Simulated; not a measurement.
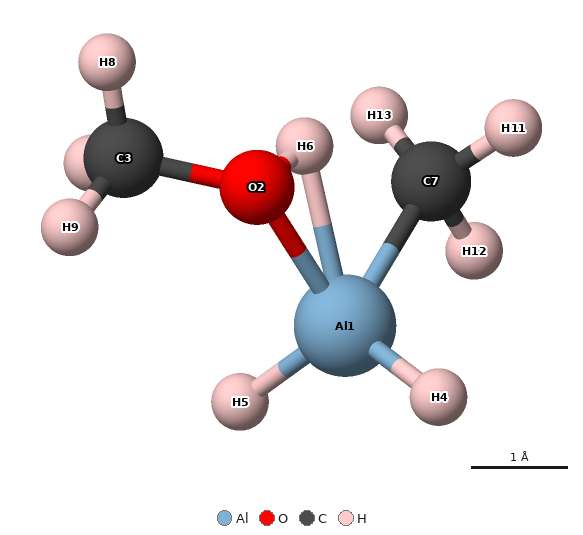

**Figure 1.** The starting structure (ball-and-stick view, seen at a tilt; atoms are numbered from 1 in the order of the input). Sticks mark near contacts.

# Geometry relaxation, with input and output: C₂H₉AlO (part 1 of 2)

- system: C₂H₉AlO
- method: RKS PBE0-D4/def2-TZVP

The geometry is a transition state displaced along its imaginary mode. The reaction was set up to form Al1–C7 and O2–H6 and to break Al1–O2 and H6–C7 (atoms counted from 1 in the order of the input); sticks are drawn by distance alone. Figures and captions count atoms from 1; the log counts them from 0 in places.

## Input file
```yaml
crystal:
  periodic: [false, false, false]
  atoms:
    - {symbol: Al, position_ang: [-0.948356, -0.385356, 0.840944]}
    - {symbol: O, position_ang: [0.542081, 0.745410, 0.424915]}
    - {symbol: C, position_ang: [0.533931, 1.873699, -0.454555]}
    - {symbol: H, position_ang: [-1.037344, -0.679152, 2.391739]}
    - {symbol: H, position_ang: [-2.199611, 0.185864, 0.023712]}
    - {symbol: H, position_ang: [0.735812, -0.045155, -0.037606]}
    - {symbol: C, position_ang: [0.133110, -1.767721, -0.167625]}
    - {symbol: H, position_ang: [1.563468, 2.157210, -0.672579]}
    - {symbol: H, position_ang: [0.030914, 2.699955, 0.043632]}
    - {symbol: H, position_ang: [0.000005, 1.637676, -1.373692]}
    - {symbol: H, position_ang: [0.965868, -2.317698, 0.337839]}
    - {symbol: H, position_ang: [-0.703607, -2.429465, -0.124790]}
    - {symbol: H, position_ang: [0.383728, -1.675366, -1.231935]}
basis:
  gaussian: {orbitals: def2-TZVP}
hamiltonian: {xc: pbe0, dispersion: d4}
relax: {f_tol: 0.005, max_steps: 200}
```

Run on 4 threads of Arm Neoverse N1, 23 GiB of memory available, shared host.

Run as:
```bash
dft run in.yaml --threads 4 --pin off --events-out ev --progress --plain --max-ram 9574MiB
```

## Output
```
Functional definition: PBE0
  name "PBE0"
  cite "Adamo & Barone, J. Chem. Phys. 110, 6158 (1999) doi:10.1063/1.478522"
  cite "Perdew, Burke & Ernzerhof, Phys. Rev. Lett. 77, 3865 (1996) doi:10.1103/PhysRevLett.77.3865"
  parent pbe
  parameter a = 0.25
  parameter kappa = 0.804
  parameter beta = 0.06672455060314922
  exchange = (1 - a)*pbe_x(kappa = kappa, mu = beta*pi^2/3) + a*exact_x
  correlation = pbe_c(beta = beta)
1186 factors; their error is unknown
mean field evaluation 1: about -10849.5293 eV, gradient 6.4e1 eV
mean field evaluation 2: about -10846.4291 eV, gradient 7.1e1 eV
mean field evaluation 4: about -10857.9446 eV, gradient 4.2e0 eV
mean field evaluation 8: about -10857.9749 eV, gradient 3.8e-2 eV
mean field evaluation 16: about -10857.9791 eV, gradient 6.0e-5 eV
mean field -10857.97910194 eV, -399.0233721938 hartree, gradient 6.0e-5 eV, S^2 0.000000; 0 other end points of the search recorded, 0 dependent functions left out
the calculation of the forces begins
reference -10857.97913878 eV, -399.0233735475 hartree; 21, 21 occupied and 163, 163 virtual orbitals, 1186 factors
relax step   1: F+E_penalty+E_count = -10858.15952329 eV  Δ(F+E_penalty+E_count) = +0.000e0 eV  max|allowed force component| = 3.223e0 eV/Å  Δτ_max = 0.0000 Å  (26 SCF iters, accepted)
these checks for a lower state are left out or cut short: starts, cluster_reference, orbital_swaps, neighbouring_geometries, increment
1186 factors; their error is unknown
mean field -10858.28152885 eV, -399.0344861775 hartree, gradient 2.2e-5 eV, S^2 0.000000; 0 other end points of the search recorded, 0 dependent functions left out
[... from here on the field's lines of each further geometry are left out, up to the last ...]
relax step   2: F+E_penalty+E_count = -10858.45971609 eV  Δ(F+E_penalty+E_count) = -3.002e-1 eV  max|allowed force component| = 6.057e-1 eV/Å  Δτ_max = 0.1950 Å  (29 SCF iters, accepted)
relax step   3: F+E_penalty+E_count = -10858.56716156 eV  Δ(F+E_penalty+E_count) = -1.074e-1 eV  max|allowed force component| = 1.221e0 eV/Å  Δτ_max = 0.1410 Å  (29 SCF iters, accepted)
relax step   4: F+E_penalty+E_count = -10858.60379231 eV  Δ(F+E_penalty+E_count) = -3.663e-2 eV  max|allowed force component| = 8.643e-1 eV/Å  Δτ_max = 0.1657 Å  (29 SCF iters, accepted)
relax step   5: F+E_penalty+E_count = -10858.68210877 eV  Δ(F+E_penalty+E_count) = -7.832e-2 eV  max|allowed force component| = 9.897e-1 eV/Å  Δτ_max = 0.1608 Å  (29 SCF iters, accepted)
relax step   6: F+E_penalty+E_count = -10858.71133838 eV  Δ(F+E_penalty+E_count) = -2.923e-2 eV  max|allowed force component| = 3.533e-1 eV/Å  Δτ_max = 0.1118 Å  (30 SCF iters, accepted)
relax step   7: F+E_penalty+E_count = -10858.72973380 eV  Δ(F+E_penalty+E_count) = -1.840e-2 eV  max|allowed force component| = 1.416e-1 eV/Å  Δτ_max = 0.2000 Å  (29 SCF iters, accepted)
relax step   8: F+E_penalty+E_count = -10858.74009086 eV  Δ(F+E_penalty+E_count) = -1.036e-2 eV  max|allowed force component| = 1.436e-1 eV/Å  Δτ_max = 0.1261 Å  (29 SCF iters, accepted)
relax step   9: F+E_penalty+E_count = -10858.74492010 eV  Δ(F+E_penalty+E_count) = -4.829e-3 eV  max|allowed force component| = 2.140e-1 eV/Å  Δτ_max = 0.1282 Å  (28 SCF iters, accepted)
relax step  10: F+E_penalty+E_count = -10858.74911097 eV  Δ(F+E_penalty+E_count) = -4.191e-3 eV  max|allowed force component| = 1.110e-1 eV/Å  Δτ_max = 0.0385 Å  (30 SCF iters, accepted)
relax step  11: F+E_penalty+E_count = -10858.75357769 eV  Δ(F+E_penalty+E_count) = -4.467e-3 eV  max|allowed force component| = 1.095e-1 eV/Å  Δτ_max = 0.1081 Å  (29 SCF iters, accepted)
relax step  12: F+E_penalty+E_count = -10858.75452428 eV  Δ(F+E_penalty+E_count) = -9.466e-4 eV  max|allowed force component| = 3.129e-1 eV/Å  Δτ_max = 0.1768 Å  (28 SCF iters, accepted)
relax step  13: F+E_penalty+E_count = -10858.75843245 eV  Δ(F+E_penalty+E_count) = -3.908e-3 eV  max|allowed force component| = 1.355e-1 eV/Å  Δτ_max = 0.0266 Å  (30 SCF iters, accepted)
relax step  14: F+E_penalty+E_count = -10858.76114426 eV  Δ(F+E_penalty+E_count) = -2.712e-3 eV  max|allowed force component| = 3.961e-2 eV/Å  Δτ_max = 0.0513 Å  (29 SCF iters, accepted)
relax step  15: F+E_penalty+E_count = -10858.76234875 eV  Δ(F+E_penalty+E_count) = -1.204e-3 eV  max|allowed force component| = 7.491e-2 eV/Å  Δτ_max = 0.0777 Å  (29 SCF iters, accepted)
relax step  16: F+E_penalty+E_count = -10858.76285386 eV  Δ(F+E_penalty+E_count) = -5.051e-4 eV  max|allowed force component| = 6.863e-2 eV/Å  Δτ_max = 0.0702 Å  (29 SCF iters, accepted)
relax step  17: F+E_penalty+E_count = -10858.76326021 eV  Δ(F+E_penalty+E_count) = -4.064e-4 eV  max|allowed force component| = 3.895e-2 eV/Å  Δτ_max = 0.0140 Å  (30 SCF iters, accepted)
relax step  18: F+E_penalty+E_count = -10858.76344660 eV  Δ(F+E_penalty+E_count) = -1.864e-4 eV  max|allowed force component| = 2.233e-2 eV/Å  Δτ_max = 0.0198 Å  (30 SCF iters, accepted)
relax step  19: F+E_penalty+E_count = -10858.76350538 eV  Δ(F+E_penalty+E_count) = -5.878e-5 eV  max|allowed force component| = 6.696e-3 eV/Å  Δτ_max = 0.0203 Å  (30 SCF iters, accepted)
relax step  20: F+E_penalty+E_count = -10858.76351595 eV  Δ(F+E_penalty+E_count) = -1.057e-5 eV  max|allowed force component| = 6.601e-3 eV/Å  Δτ_max = 0.0083 Å  (31 SCF iters, accepted)
the calculation of the forces begins
reference -10858.59046413 eV, -399.0458393400 hartree; 21, 21 occupied and 163, 163 virtual orbitals, 1186 factors
relax step  21: F+E_penalty+E_count = -10858.76352176 eV  Δ(F+E_penalty+E_count) = -5.811e-6 eV  max|allowed force component| = 4.030e-3 eV/Å  Δτ_max = 0.0014 Å  (31 SCF iters, accepted)
1186 factors; their error is unknown
mean field evaluation 160: about -10858.5904 eV, gradient 1.4e-4 eV
```

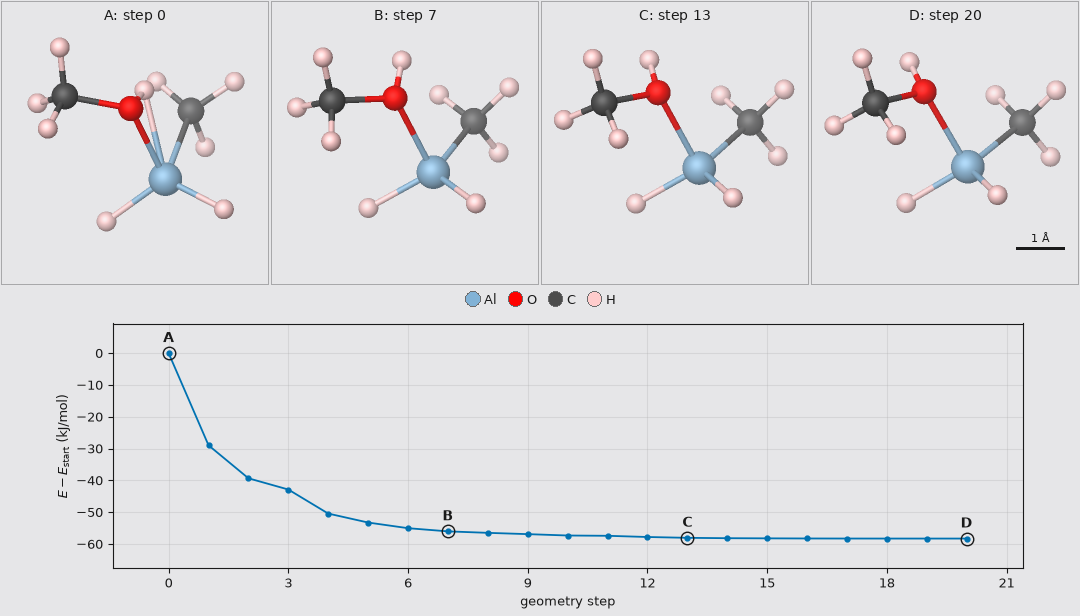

**Figure 2.** Frames of the relaxation (ball-and-stick view, seen at a tilt) above the curves, on which the letters mark them (the first geometry is step 0 here and step 1 in the log).

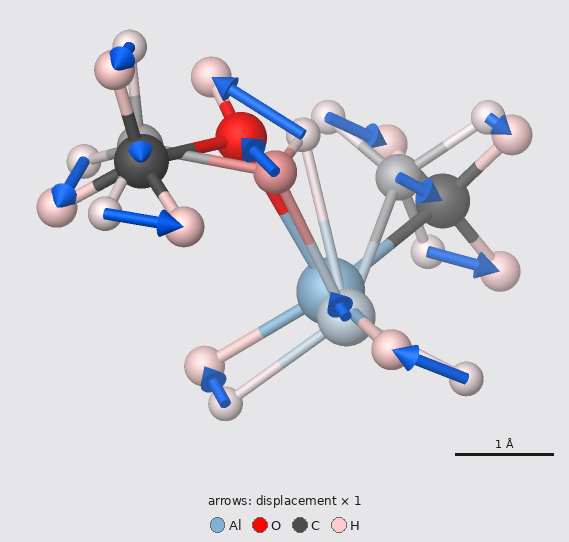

**Figure 3.** Start (faint) and end (solid) with the displacements as blue arrows, at true length (ball-and-stick view, seen at a tilt). The two geometries are laid on each other by the best rigid fit. The energy falls by 58.3 kJ/mol in 20 geometry steps. Largest force component: 3.2 eV/Å at the start, 0.004 eV/Å at the end. H6 moves most after the best rigid fit: 1.15 Å. By element the largest moves are H 1.15 Å, O 0.66 Å, C 0.57 Å, Al 0.41 Å. Among the contacts that change: Al1–H6 1.930 → 2.527 Å, Al1–O2 1.917 → 1.999 Å, Al1–C7 2.024 → 1.969 Å, C7–H12 1.068 → 1.096 Å. Among the angles that change: Al1–O2–H6 76.7° → 112.4°, Al1–C7–H12 89.1° → 110.4°, O2–Al1–C7 83.1° → 99.3°. (Atoms are counted from 1 in the order of the input.)

```
mean field -10858.59042727 eV, -399.0458379853 hartree, gradient 1.6e-5 eV, S^2 0.000000; 1 other end points of the search recorded, 0 dependent functions left out
the calculation of the forces begins
reference -10858.59046413 eV, -399.0458393400 hartree; 21, 21 occupied and 163, 163 virtual orbitals, 1186 factors
Total energy: -10858.76355863 eV, -399.0522004452 hartree
Atom 0 at    -0.852417    -0.473987     0.405592 Å, force    -0.000263     0.000806     0.000099 eV/Å
Atom 1 at     0.685544     0.668027    -0.165123 Å, force     0.000195    -0.000384     0.001340 eV/Å
Atom 2 at     0.512246     2.091645    -0.149065 Å, force     0.000212    -0.004030    -0.000760 eV/Å
Atom 3 at    -0.978232     0.069166     1.907540 Å, force     0.000438     0.000184    -0.000081 eV/Å
Atom 4 at    -1.952967     0.074436    -0.632324 Å, force     0.000385    -0.000247    -0.000283 eV/Å
Atom 5 at     1.062527     0.382963    -1.003749 Å, force    -0.000915     0.002739     0.000679 eV/Å
Atom 6 at    -0.077184    -2.249122     0.054088 Å, force    -0.000233    -0.000560    -0.000698 eV/Å
Atom 7 at     1.475214     2.579240    -0.302395 Å, force     0.000064     0.000460    -0.000033 eV/Å
Atom 8 at     0.127383     2.336690     0.838641 Å, force     0.000103     0.000725    -0.001082 eV/Å
Atom 9 at    -0.207804     2.399450    -0.909045 Å, force    -0.000016     0.000134     0.000607 eV/Å
Atom 10 at     0.814680    -2.444671     0.657743 Å, force    -0.000025     0.000264    -0.000061 eV/Å
Atom 11 at    -0.800270    -3.035751     0.296117 Å, force     0.000108     0.000021     0.000063 eV/Å
Atom 12 at     0.191278    -2.398186    -0.998023 Å, force    -0.000054    -0.000111     0.000210 eV/Å
Dipole moment:     0.655913     0.593855    -0.442692 e Å
```

## Trajectory as extended XYZ (Å, eV, eV/Å), 21 frames, from step=1 to step=21
```
13
Properties=species:S:1:pos:R:3:forces:R:3 step=1 energy=-10858.15952
Al   -0.9484   -0.3854    0.8409   -0.2097  -0.4432   0.0229
O     0.5421    0.7454    0.4249   -0.4434   3.2227   1.3552
C     0.5339    1.8737   -0.4546    0.0670   0.0802   0.0855
H    -1.0373   -0.6792    2.3917   -0.0504   0.0894   0.1287
H    -2.1996    0.1859    0.0237    0.0624   0.0515   0.0375
H     0.7358   -0.0452   -0.0376    1.2947  -2.1606  -1.5277
C     0.1331   -1.7677   -0.1676    0.7530  -0.2078   0.4027
H     1.5635    2.1572   -0.6726    0.0017   0.0124  -0.0336
H     0.0309    2.7000    0.0436   -0.0120  -0.0606   0.0826
H     0.0000    1.6377   -1.3737   -0.0450  -0.0231  -0.0902
H     0.9659   -2.3177    0.3378   -0.5749   0.5378  -0.2591
H    -0.7036   -2.4295   -0.1248   -0.7551  -1.1427  -0.2630
H     0.3837   -1.6754   -1.2319   -0.0882   0.0439   0.0586
13
Properties=species:S:1:pos:R:3:forces:R:3 step=2 energy=-10858.45972
Al   -0.9181   -0.4022    0.8373   -0.5098  -0.4233  -0.0263
O     0.5522    0.8030    0.4403    0.0899   0.1534   0.1703
C     0.5306    1.9152   -0.4560   -0.0068   0.0047  -0.0812
H    -1.0376   -0.6356    2.4048    0.0503   0.0867   0.0439
H    -2.1603    0.2059    0.0357    0.0157   0.0928   0.0074
H     0.8349   -0.0188   -0.0161    0.6057   0.1632  -0.2878
C     0.0684   -1.8488   -0.1718    0.0229  -0.1171   0.3110
H     1.5564    2.2178   -0.6677   -0.0124   0.0250  -0.0154
H     0.0020    2.7291    0.0358   -0.0067  -0.0430   0.0431
H     0.0110    1.6531   -1.3794   -0.0167   0.0322  -0.0056
H     0.9278   -2.3067    0.3490   -0.2601   0.1153  -0.1232
H    -0.7207   -2.6124   -0.1901    0.0988  -0.1327  -0.0819
H     0.3533   -1.6998   -1.2218   -0.0706   0.0428   0.0456
13
Properties=species:S:1:pos:R:3:forces:R:3 step=3 energy=-10858.56716
Al   -0.9295   -0.4295    0.8116   -0.2908  -0.1595   0.0310
O     0.5705    0.7983    0.4253    0.5795  -1.1158  -0.5061
C     0.5162    1.9280   -0.4490   -0.0184   0.0248  -0.0709
H    -1.0121   -0.5581    2.4024    0.0144   0.0314  -0.0553
H    -2.1415    0.2780    0.0308    0.0577  -0.0155   0.0116
H     0.9718    0.0050   -0.0403   -0.1434   1.2208   0.4440
C     0.0239   -1.9081   -0.1586   -0.4617  -0.2944   0.0389
H     1.5314    2.2779   -0.6464   -0.0507   0.0091   0.0117
H    -0.0487    2.7033    0.0666    0.0216  -0.0486  -0.0136
H     0.0116    1.6715   -1.3836   -0.0072   0.0340   0.0378
H     0.8912   -2.3206    0.3683   -0.0170  -0.0136   0.0267
H    -0.7132   -2.7382   -0.2316    0.3703   0.3148   0.0150
H     0.3283   -1.7077   -1.1957   -0.0544   0.0125   0.0292
13
Properties=species:S:1:pos:R:3:forces:R:3 step=4 energy=-10858.60379
Al   -0.9115   -0.4196    0.7735    0.6267  -0.7619   0.3957
O     0.6283    0.8019    0.4231    0.3903  -0.8104  -0.3886
C     0.4977    1.9437   -0.4323    0.0137   0.0435  -0.0432
H    -1.0191   -0.5172    2.3500    0.0162   0.0408   0.1778
H    -2.0239    0.2711    0.0003   -0.8443   0.6169  -0.5900
H     1.1208    0.0772   -0.0344   -0.1962   0.8643   0.3177
C    -0.0302   -1.9532   -0.1556   -0.1877  -0.1570  -0.0329
H     1.4863    2.3596   -0.6332   -0.0229   0.0018   0.0108
H    -0.1064    2.6749    0.1043    0.0373  -0.0817  -0.0155
H    -0.0033    1.6756   -1.3648   -0.0046   0.0161   0.0276
H     0.8509   -2.3385    0.3699    0.0158  -0.0322   0.0054
H    -0.7458   -2.7945   -0.1971    0.1806   0.2085   0.0580
H     0.2562   -1.7811   -1.2037   -0.0249   0.0512   0.0772
13
Properties=species:S:1:pos:R:3:forces:R:3 step=5 energy=-10858.68211
Al   -0.9077   -0.4486    0.7460    0.2753  -0.2449   0.1872
O     0.6603    0.7922    0.3958    0.6960  -0.9897  -0.6878
C     0.4903    1.9626   -0.4193    0.0105   0.1098   0.0647
H    -0.9975   -0.4649    2.3413    0.0062   0.0103  -0.0126
H    -2.0224    0.3317   -0.0451   -0.2538   0.2082  -0.2047
H     1.2638    0.1460   -0.0599   -0.7022   0.9783   0.5871
C    -0.0693   -2.0163   -0.1469   -0.1678  -0.1253  -0.0677
H     1.4610    2.4443   -0.5796   -0.1393  -0.0811   0.0498
H    -0.1689    2.6349    0.1362    0.1178  -0.1324  -0.1020
H     0.0239    1.7063   -1.3735    0.0099   0.0237   0.0493
H     0.8379   -2.3617    0.3624    0.0225  -0.0053  -0.0034
H    -0.7531   -2.8826   -0.1539    0.1256   0.2258   0.0564
H     0.1819   -1.8439   -1.2036   -0.0007   0.0227   0.0838
13
Properties=species:S:1:pos:R:3:forces:R:3 step=6 energy=-10858.71134
Al   -0.9036   -0.4845    0.7291   -0.0042   0.3533  -0.0675
O     0.6262    0.7571    0.3225    0.2314  -0.2665   0.2094
C     0.4764    1.9668   -0.4207   -0.0219  -0.0735   0.0813
H    -0.9909   -0.4471    2.3203   -0.0169  -0.0094   0.0438
H    -2.0076    0.3374   -0.1009   -0.0452  -0.0489   0.0311
H     1.3446    0.2163   -0.0278   -0.1091   0.1122  -0.0303
C    -0.0726   -2.0314   -0.1360    0.0507  -0.2060  -0.0481
H     1.4581    2.4133   -0.5804   -0.0458   0.0719  -0.0267
H    -0.1401    2.6164    0.1943   -0.0072   0.1126  -0.0648
H    -0.0307    1.7626   -1.3622   -0.0006   0.0851  -0.1047
H     0.8400   -2.3759    0.3642   -0.0196  -0.0180   0.0224
H    -0.7717   -2.8731   -0.1119    0.0387  -0.0999  -0.0474
H     0.1720   -1.8581   -1.1906   -0.0503  -0.0129   0.0015
```
